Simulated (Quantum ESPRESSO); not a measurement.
**FeGe2: parallel and opposed starts**

Wanted: the moments of FeGe2 and the energy of each order that was tried.

Method: PBE; plane waves with GBRV 1.5 PBE potentials, no spin-orbit coupling, in Quantum ESPRESSO 7.5.

**Measured values to reproduce.**

“Frustration-induced diffusive scattering anomaly and dimension change in rm FeGe2” (2021, arxiv:2108.06882) quotes from earlier work for FeGe2, tetragonal Al2Cu type (bulk crystal): moment (ordered moment per Fe atom, in the basal plane) 1.2 μB [literature value quoted in the introduction; measurement temperature not given, exact …].

This is a report of a sequence of runs, with most program output left out.

## 1. The structure

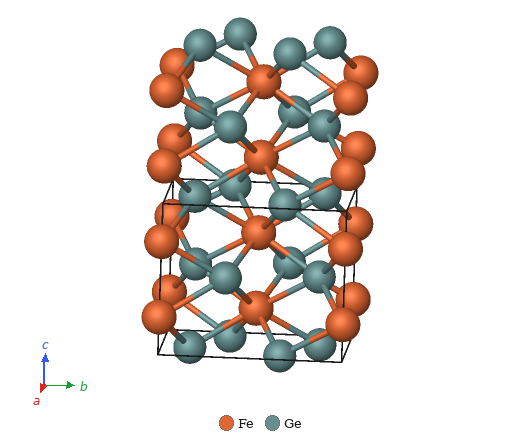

The cell as given, slightly off an axis (iron orange, germanium teal). 1×1×2 cells are drawn. This picture shows the conventional cell, with its axes. Some periodic images of atoms are drawn too.

The cell comes from Materials Project 2023-11-01, a database of computed structures, and need not be the stable phase.

## 2. Run 1, typed as ferro ++

The signs are those of the starting moments on the seeded atoms, the atoms that are given a moment.

pw.in

```
&CONTROL
  calculation = 'scf'
  prefix = 'pwscf'
  outdir = './tmp'
  pseudo_dir = './pseudo'
  disk_io = 'nowf'
/
&SYSTEM
  ibrav = 0
  celldm(1) = 8
  nat = 6
  ntyp = 2
  ecutwfc = 40
  ecutrho = 280
  nbnd = 59
  occupations = 'smearing'
  smearing = 'fd'
  degauss = 0.00367493
  nspin = 2
  starting_magnetization(1) = 0.175
  starting_magnetization(2) = 0
/
&ELECTRONS
  conv_thr = 1.2d-08
  electron_maxstep = 150
  mixing_beta = 0.3
/
ATOMIC_SPECIES
Fe     55.8450 fe_pbe_v1.5.uspp.F.UPF
Ge     72.6300 ge_pbe_v1.4.uspp.F.UPF
CELL_PARAMETERS alat
  -0.6990939194428    0.6990939194428    0.5790600387479
   0.6990939194428   -0.6990939194428    0.5790600387479
   0.6990939194428    0.6990939194428   -0.5790600387479
ATOMIC_POSITIONS crystal
Fe      0.7500000000    0.7500000000    0.0000000000
Fe      0.2500000000    0.2500000000    0.0000000000
Ge      0.1548926100    0.6548926100    0.8097852200
Ge      0.3451073900    0.1548926100    0.5000000000
Ge      0.6548926100    0.8451073900    0.5000000000
Ge      0.8451073900    0.3451073900    0.1902147800
K_POINTS automatic
8 8 8 0 0 0
```

On the command line:

```sh
$ OMP_NUM_THREADS=1 mpirun -n 8 pw.x -nk 8 -in pw.in > pw.out
```

It took 5.8 min on 8 MPI ranks of Intel Xeon at 2.50GHz (Skylake/Cascade Lake), shared host; peak memory 1.1 GiB.

Spin moment in the atom's sphere by atom:

```
atom  spin moment in the atom's sphere (μB)
 Fe1                                   1.39
 Fe2                                   1.39
 Ge3                                  -0.05
 Ge4                                  -0.05
 Ge5                                  -0.05
 Ge6                                  -0.05
```

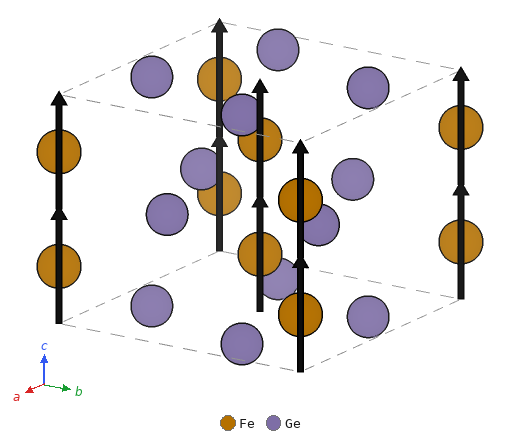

Spin moment in the atom's sphere as arrows, the longest 1.39 μB. Up and down stand for the sign. Arrows give size and sign along the axis of quantisation, drawn up and down the page. Some periodic images of atoms are drawn too.

This step gave:

- smearing term TS: 0.02500 eV
- magnetization: 2.486 μB
- absolute magnetization: 3.194 μB
- final state: ferromagnetic

## 3. Run 2 (antiferro +−)

Edit pw.in of step 2 so:

```diff
@@ -11,6 +11,6 @@
   nat = 6
-  ntyp = 2
+  ntyp = 3
   ecutwfc = 40
   ecutrho = 280
-  nbnd = 59
+  nbnd = 56
   occupations = 'smearing'
@@ -20,3 +20,4 @@
   starting_magnetization(1) = 0.175
-  starting_magnetization(2) = 0
+  starting_magnetization(2) = -0.175
+  starting_magnetization(3) = 0
 /
@@ -28,3 +29,4 @@
 ATOMIC_SPECIES
-Fe     55.8450 fe_pbe_v1.5.uspp.F.UPF
+Fe1    55.8450 fe_pbe_v1.5.uspp.F.UPF
+Fe2    55.8450 fe_pbe_v1.5.uspp.F.UPF
 Ge     72.6300 ge_pbe_v1.4.uspp.F.UPF
@@ -35,4 +37,4 @@
 ATOMIC_POSITIONS crystal
-Fe      0.7500000000    0.7500000000    0.0000000000
-Fe      0.2500000000    0.2500000000    0.0000000000
+Fe1     0.7500000000    0.7500000000    0.0000000000
+Fe2     0.2500000000    0.2500000000    0.0000000000
 Ge      0.1548926100    0.6548926100    0.8097852200
```

Run time: 6 min. Hardware: 8 MPI ranks; peak memory 1.1 GiB.

Spin moment in the atom's sphere by atom:

```
atom  spin moment in the atom's sphere (μB)
 Fe1                                   1.17
 Fe2                                  -1.17
 Ge3                                   0.00
 Ge4                                   0.00
 Ge5                                   0.00
 Ge6                                   0.00
```

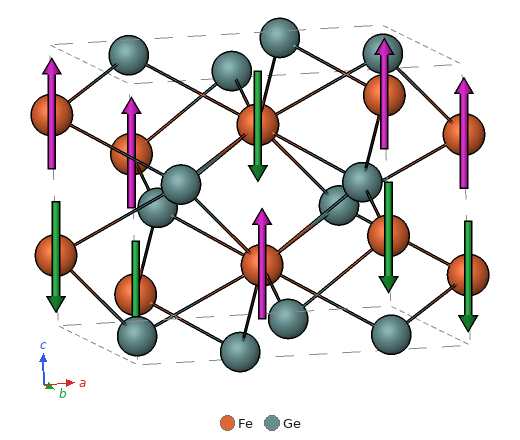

Spin moment in the atom's sphere as arrows, the longest 1.17 μB. Up and down stand for the sign. Arrows give size and sign along the axis of quantisation, drawn up and down the page. The two directions have two colours. Some periodic images of atoms are drawn too.

Read from the output:

| Quantity | Value |
| --- | --- |
| smearing term TS | 0.04678 eV |
| magnetization | 0 μB |
| absolute magnetization | 2.779 μB |
| final state | antiferromagnetic |

## 4. Run 3, typed as antiferro q=(1/2,1/2,1/2) +−+−

This order needs a doubled cell of 12 atoms. The wavevector q is in fractions of the reciprocal vectors of the crystal's primitive cell, as the cells of these inputs are built from it; moments change sign between cells as cos(2π q·R).

pw.in

```
&CONTROL
  calculation = 'scf'
  prefix = 'pwscf'
  outdir = './tmp'
  pseudo_dir = './pseudo'
  disk_io = 'nowf'
/
&SYSTEM
  ibrav = 0
  celldm(1) = 8
  nat = 12
  ntyp = 3
  ecutwfc = 40
  ecutrho = 280
  nbnd = 107
  occupations = 'smearing'
  smearing = 'fd'
  degauss = 0.00367493
  nspin = 2
  starting_magnetization(1) = 0.175
  starting_magnetization(2) = -0.175
  starting_magnetization(3) = 0
/
&ELECTRONS
  conv_thr = 2.4d-08
  electron_maxstep = 150
  mixing_beta = 0.3
/
ATOMIC_SPECIES
Fe1    55.8450 fe_pbe_v1.5.uspp.F.UPF
Fe2    55.8450 fe_pbe_v1.5.uspp.F.UPF
Ge     72.6300 ge_pbe_v1.4.uspp.F.UPF
CELL_PARAMETERS alat
  -1.3981878388856    1.3981878388856    1.1581200774958
   0.0000000000000    0.0000000000000    1.1581200774958
   0.0000000000000    1.3981878388856    0.0000000000000
ATOMIC_POSITIONS crystal
Fe1     0.0000000000    0.7500000000    0.0000000000
Fe2     0.5000000000    0.7500000000    0.0000000000
Fe1     0.0000000000    0.2500000000    0.0000000000
Fe2     0.5000000000    0.2500000000    0.0000000000
Ge      0.3451073900    0.6548926100    0.8097852200
Ge      0.8451073900    0.6548926100    0.8097852200
Ge      0.8451073900    0.1548926100    0.5000000000
Ge      0.3451073900    0.1548926100    0.5000000000
Ge      0.6548926100    0.8451073900    0.5000000000
Ge      0.1548926100    0.8451073900    0.5000000000
Ge      0.1548926100    0.3451073900    0.1902147800
Ge      0.6548926100    0.3451073900    0.1902147800
K_POINTS automatic
4 8 8 0 0 0
```

The job ended after 13 min (8 MPI ranks; peak memory 2.2 GiB).

Spin moment in the atom's sphere by atom:

```
atom  spin moment in the atom's sphere (μB)
 Fe1                                   1.58
 Fe2                                  -1.58
 Fe3                                   1.58
 Fe4                                  -1.58
 Ge5                                   0.00
 Ge6                                   0.00
 Ge7                                   0.00
 Ge8                                   0.00
 Ge9                                   0.00
Ge10                                   0.00
Ge11                                   0.00
Ge12                                   0.00
```

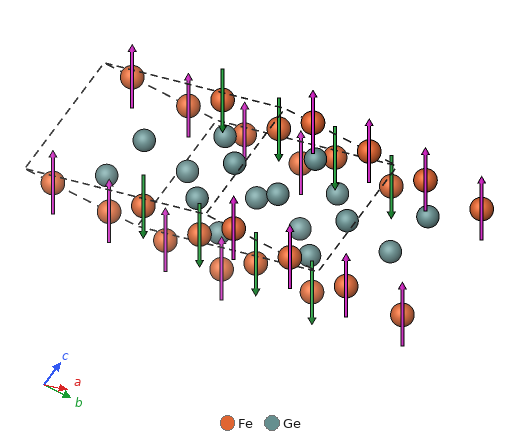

Spin moment in the atom's sphere as arrows, the longest 1.58 μB. Up and down stand for the sign. Arrows give size and sign along the axis of quantisation, drawn up and down the page. The two directions have two colours. 1×2×1 cells are drawn. Some periodic images of atoms are drawn too.

This step gave:

- smearing term TS: 0.02842 eV
- magnetization: 0 μB
- absolute magnetization: 7.051 μB
- final state: antiferromagnetic

## 5. Run 4, typed as antiferro q=(0,0,1/2) +−+−

This order needs a doubled cell of 12 atoms.

pw.in

```
&CONTROL
  calculation = 'scf'
  prefix = 'pwscf'
  outdir = './tmp'
  pseudo_dir = './pseudo'
  disk_io = 'nowf'
/
&SYSTEM
  ibrav = 0
  celldm(1) = 8
  nat = 12
  ntyp = 3
  ecutwfc = 40
  ecutrho = 280
  nbnd = 107
  occupations = 'smearing'
  smearing = 'fd'
  degauss = 0.00367493
  nspin = 2
  starting_magnetization(1) = 0.175
  starting_magnetization(2) = -0.175
  starting_magnetization(3) = 0
/
&ELECTRONS
  conv_thr = 2.4d-08
  electron_maxstep = 150
  mixing_beta = 0.3
/
ATOMIC_SPECIES
Fe1    55.8450 fe_pbe_v1.5.uspp.F.UPF
Fe2    55.8450 fe_pbe_v1.5.uspp.F.UPF
Ge     72.6300 ge_pbe_v1.4.uspp.F.UPF
CELL_PARAMETERS alat
  -0.6990939194428    0.6990939194428    0.5790600387479
   0.6990939194428   -0.6990939194428    0.5790600387479
   1.3981878388856    1.3981878388856   -1.1581200774958
ATOMIC_POSITIONS crystal
Fe1     0.7500000000    0.7500000000    0.0000000000
Fe2     0.7500000000    0.7500000000    0.5000000000
Fe1     0.2500000000    0.2500000000    0.0000000000
Fe2     0.2500000000    0.2500000000    0.5000000000
Ge      0.1548926100    0.6548926100    0.4048926100
Ge      0.1548926100    0.6548926100    0.9048926100
Ge      0.3451073900    0.1548926100    0.2500000000
Ge      0.3451073900    0.1548926100    0.7500000000
Ge      0.6548926100    0.8451073900    0.2500000000
Ge      0.6548926100    0.8451073900    0.7500000000
Ge      0.8451073900    0.3451073900    0.0951073900
Ge      0.8451073900    0.3451073900    0.5951073900
K_POINTS automatic
8 8 4 0 0 0
```

Wall time 16 min (8 MPI ranks); peak memory 2.4 GiB.

This step gave:

```
smearing term TS       : 0.03273 eV
magnetization          : 0 μB
absolute magnetization : 6.678 μB
final state            : antiferromagnetic
largest moment         : 1.489 μB
```

## 6. Run 5 (antiferro q=(1/2,1/2,1/2) +−−+)

The cell is doubled to 12 atoms to hold this order.

pw.in

```
&CONTROL
  calculation = 'scf'
  prefix = 'pwscf'
  outdir = './tmp'
  pseudo_dir = './pseudo'
  disk_io = 'nowf'
/
&SYSTEM
  ibrav = 0
  celldm(1) = 8
  nat = 12
  ntyp = 3
  ecutwfc = 40
  ecutrho = 280
  nbnd = 107
  occupations = 'smearing'
  smearing = 'fd'
  degauss = 0.00367493
  nspin = 2
  starting_magnetization(1) = 0.175
  starting_magnetization(2) = -0.175
  starting_magnetization(3) = 0
/
&ELECTRONS
  conv_thr = 2.4d-08
  electron_maxstep = 150
  mixing_beta = 0.3
/
ATOMIC_SPECIES
Fe1    55.8450 fe_pbe_v1.5.uspp.F.UPF
Fe2    55.8450 fe_pbe_v1.5.uspp.F.UPF
Ge     72.6300 ge_pbe_v1.4.uspp.F.UPF
CELL_PARAMETERS alat
  -1.3981878388856    1.3981878388856    1.1581200774958
   0.0000000000000    0.0000000000000    1.1581200774958
   0.0000000000000    1.3981878388856    0.0000000000000
ATOMIC_POSITIONS crystal
Fe1     0.0000000000    0.7500000000    0.0000000000
Fe2     0.5000000000    0.7500000000    0.0000000000
Fe2     0.0000000000    0.2500000000    0.0000000000
Fe1     0.5000000000    0.2500000000    0.0000000000
Ge      0.3451073900    0.6548926100    0.8097852200
Ge      0.8451073900    0.6548926100    0.8097852200
Ge      0.8451073900    0.1548926100    0.5000000000
Ge      0.3451073900    0.1548926100    0.5000000000
Ge      0.6548926100    0.8451073900    0.5000000000
Ge      0.1548926100    0.8451073900    0.5000000000
Ge      0.1548926100    0.3451073900    0.1902147800
Ge      0.6548926100    0.3451073900    0.1902147800
K_POINTS automatic
4 8 8 0 0 0
```

Wall time 16 min (8 MPI ranks); peak memory 2.2 GiB.

This step gave:

```
smearing term TS       : 0.1399 eV
magnetization          : 0 μB
absolute magnetization : 0 μB
final state            : non-magnetic
largest moment         : 0 μB
```

## 7. Run 6, typed as no spin polarisation

pw.in

```
&CONTROL
  calculation = 'scf'
  prefix = 'pwscf'
  outdir = './tmp'
  pseudo_dir = './pseudo'
  disk_io = 'nowf'
/
&SYSTEM
  ibrav = 0
  celldm(1) = 8
  nat = 6
  ntyp = 2
  ecutwfc = 40
  ecutrho = 280
  nbnd = 56
  occupations = 'smearing'
  smearing = 'fd'
  degauss = 0.00367493
/
&ELECTRONS
  conv_thr = 1.2d-08
  electron_maxstep = 150
  mixing_beta = 0.3
/
ATOMIC_SPECIES
Fe     55.8450 fe_pbe_v1.5.uspp.F.UPF
Ge     72.6300 ge_pbe_v1.4.uspp.F.UPF
CELL_PARAMETERS alat
  -0.6990939194428    0.6990939194428    0.5790600387479
   0.6990939194428   -0.6990939194428    0.5790600387479
   0.6990939194428    0.6990939194428   -0.5790600387479
ATOMIC_POSITIONS crystal
Fe      0.7500000000    0.7500000000    0.0000000000
Fe      0.2500000000    0.2500000000    0.0000000000
Ge      0.1548926100    0.6548926100    0.8097852200
Ge      0.3451073900    0.1548926100    0.5000000000
Ge      0.6548926100    0.8451073900    0.5000000000
Ge      0.8451073900    0.3451073900    0.1902147800
K_POINTS automatic
8 8 8 0 0 0
```

Run time: 92 s. Hardware: 8 MPI ranks; peak memory 0.85 GiB; 11 min of CPU time.

Numbers from this step:

```
smearing term TS : 0.06993 eV
final state      : non-magnetic (no spin polarisation)
```

## 8. The states side by side

An order is kept where moments of 0.15 μB or more survive with the typed signs; meshes match where a doubled cell samples the same k points as the first cell.

Orders:

```
                         start        final state  typed order kept  energy over the lowest (meV a seeded atom)  largest site moment (μB)  net moment (μB a cell of the first run)  mesh matched  CPU time (s)
                      ferro ++      ferromagnetic               yes                                       30.47                     1.395                                    2.486           yes          2013
                  antiferro +-  antiferromagnetic               yes                                       184.9                     1.175                                        0           yes          2103
antiferro q=(1/2,1/2,1/2) +-+-  antiferromagnetic               yes                                           0                     1.576                                        0           yes          4830
    antiferro q=(0,0,1/2) +-+-  antiferromagnetic               yes                                       5.532                     1.489                                        0           yes          6293
antiferro q=(1/2,1/2,1/2) +--+       non-magnetic                no                                         207                   5.35e-4                                        0           yes          6729
          no spin polarisation       non-magnetic                 -                                       206.8                         0                                        0           yes         631.5
```

## 9. Summary of results

```json
{"lowest state found": "antiferromagnetic (from antiferro q=(1/2,1/2,1/2) +-+-)", "largest site moment": "1.58 μB", "next state with moments": "antiferromagnetic, 5.53 meV a seeded atom higher", "state without moments": "207 meV a seeded atom higher"}
```

In words: 1 start lost its moments. This is the lowest of 6 collinear or spinless starts, no proof of the ground state. A computed site moment is spin alone and hangs on the region that is counted: the program's spheres do not touch and miss the tail of the moment. Measured moments hold any orbital part as well, and belong to the order of the sample, which need not be the order of this run.

Computed beside measured:

| quantity | measured | in the sphere |
| --- | --- | --- |
| moment (Fe) (μB) | 1.2 | 1.58 (+31.3 %) |

Measured values from arxiv:2108.06882 (2021).

How well it matches: The moment is off by +31.3 %. No cell relaxation is part of this session.

[Logs and program files are shortened in this print: banners, set-up blocks, solver, clock and traceback lines can be left out without a mark of their own.]

[Logs are printed without paths, hosts, clocks, repeated set-up lines and the standing remarks that a program may print on its own settings, such as how far it seeks lower states.]

[Hosts, paths, dates, database ids (printed as entryN), source tags and the programs' standing remarks are cut or masked in the printed files.]

[Where a cell is said to come from a database of computed structures, the database is the Materials Project.]
